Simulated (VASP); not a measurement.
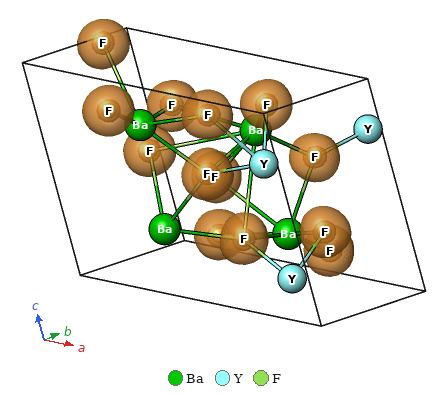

The picture shows: Ba₄Y₂F₁₃ (cell charge +1, with a compensating background) (cell with a defect). Isosurface of the electron localisation function at 0.75 (orange), seen slightly off an axis. Core shells and regions of very low density are left out. Sticks mark near contacts.

Not relaxed (largest force 1.9 eV/Å); computed pressure about −3 GPa in this cell.

The calculation used VASP Kohn-Sham DFT of a periodic cell, PBEsol, VASP PAW PBE potentials, recommended in VASP 6.6.1.

In a PAW calculation such maps are meaningful between the atoms, not at the nuclei.

```
Ba Y F
1.0
     6.91181   -3.40218    0.00000
     6.91181    3.40218    0.00000
    -4.77009    0.00000    6.70944
Ba Y F
4 2 13
Cartesian
  7.8664 0.1458 1.5745
  5.5342 0.3187 4.7747
  3.1556 0.3867 1.4564
  0.8263 0.2221 4.8086
  5.4863 -3.1002 1.3622
  9.8194 0.1744 5.0347
  10.3603 0.8408 0.8411
  7.8795 0.0075 4.1241
  7.5911 2.7305 0.4726
  6.2303 2.1657 2.5274
  5.2039 -0.8808 1.7244
  0.2465 2.1802 6.6354
  4.0665 -1.3754 6.2422
  3.6857 2.5462 3.1277
  2.8574 1.2894 5.0952
  2.8537 -1.0348 3.8221
  1.0678 -2.2276 6.1331
  7.2900 -1.9617 2.4803
  -1.4423 -0.6872 5.5617
```

### Where are the electrons localised?

At this value the surface marks out 13 regions wrapped around F (the valence shell of each), counted in one cell of 19 atoms. Any copies at cell faces, edges or corners count once.

Values along the shortest contacts:
Y–F (2.07 Å): the ELF peaks at about 0.80 in the valence shell of F, 0.5 Å from its nucleus, and drops to about 0.20 between the two atoms: a largely ionic contact. Ba–F (2.31 Å): the ELF is about 0.30 at the midpoint and 0.15 at its lowest between the atoms; a largely ionic contact.

The PBEsol single point behind this (19 atoms in its input) took 5.5 min (wall time) on one MPI rank of Intel Xeon 6975P-C (Granite Rapids). Command: `mpirun -np 1 vasp_std > vasp.out`. The host was shared with other jobs, which can slow a run.
